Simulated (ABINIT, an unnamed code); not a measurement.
CaO (Fm-3m), treated twice.

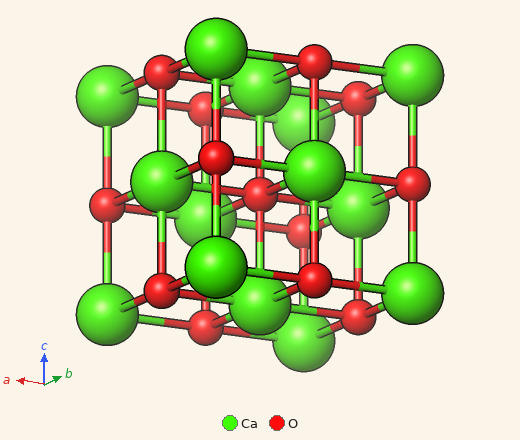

The structure (calcium green, oxygen red). Some periodic images of atoms are drawn too.

```xyz
2
Lattice="0.0000 2.4036 2.4036 2.4036 0.0000 2.4036 2.4036 2.4036 0.0000" Properties=species:S:1:pos:R:3 pbc="T T T"
Ca    0.0000    0.0000    0.0000
O     2.4036    2.4036    2.4036
```

The cell and positions are those that the Materials Project relaxed with its own functionals (PBE, PBE+U or r2SCAN), kept fixed.

The first (ABINIT, G0W0 on PBE, norm-conserving files, 4×4×4 mesh, 41 bands, screening to 141.5 eV, Godby-Needs plasmon pole) moved the gap on the mesh from 3.66 eV to 5.72 eV.

**Question.** What gap does the second give (ABINIT, one-shot COHSEX on PBE, norm-conserving files, 4×4×4 mesh, 41 bands, screening to 141.5 eV, static)?

6.78 eV, that is +1.07 eV from the first. The static limit lacks the factor Z and usually overshoots.

In the one-shot COHSEX run levels were corrected at 2 k points alone, so a gap called «on the mesh» is the least over those, and an edge elsewhere would be missed.

The 4×4×4 mesh is coarse for this cell, which bears on the long-range parts of exchange and screening.

Wall times in the study that this comes from, which may hold more runs than are used here (ABINIT, PBE, CaO, 2 atoms, cutoff 36 Ha), all on 1 thread of Arm Neoverse V1, shared host:

| run | k-mesh | bands | screening cutoff | frequencies | wall time |
| --- | --- | --- | --- | --- | --- |
| SCF | 8×8×8 | – | – | – | 25 s |
| states at fixed density | 4×4×4 | 98 | – | – | 37 s |
| screening | 4×4×4 | 41 | 5.2 Ha | plasmon pole | 12 s |
| G0W0 self-energy | 4×4×4 | 41 | 5.2 Ha | plasmon pole | 5.8 s |
| one-shot COHSEX self-energy | 4×4×4 | 41 | 5.2 Ha | – | 2.8 s |

Each time is that of one step. Some steps read the files of earlier runs, which need not all be listed here.

[Paths, hosts, dates, memory and timing lines, banners, echoed tables and standing remarks are left out of the program output.]

[Logs are printed without paths, hosts, clocks, repeated set-up lines and the standing remarks that a program may print on its own settings, such as how far it seeks lower states.]

[Runs of the session that timed out or met a known fault of the program may be left out.]

[Hosts, paths, dates, database ids (printed as entryN), source tags and the programs' standing remarks are cut or masked in the printed files.]

[G0W0 gaps are taken among the corrected bands and points alone; a level outside them can change the order at an edge.]

[Where the unnamed code stands beside ABINIT at settings called matched, ABINIT's density can come from a denser mesh and the files from another edition; pairs whose starting gaps differed by over 0.03 eV were left out, so agreement reads better than it is.]
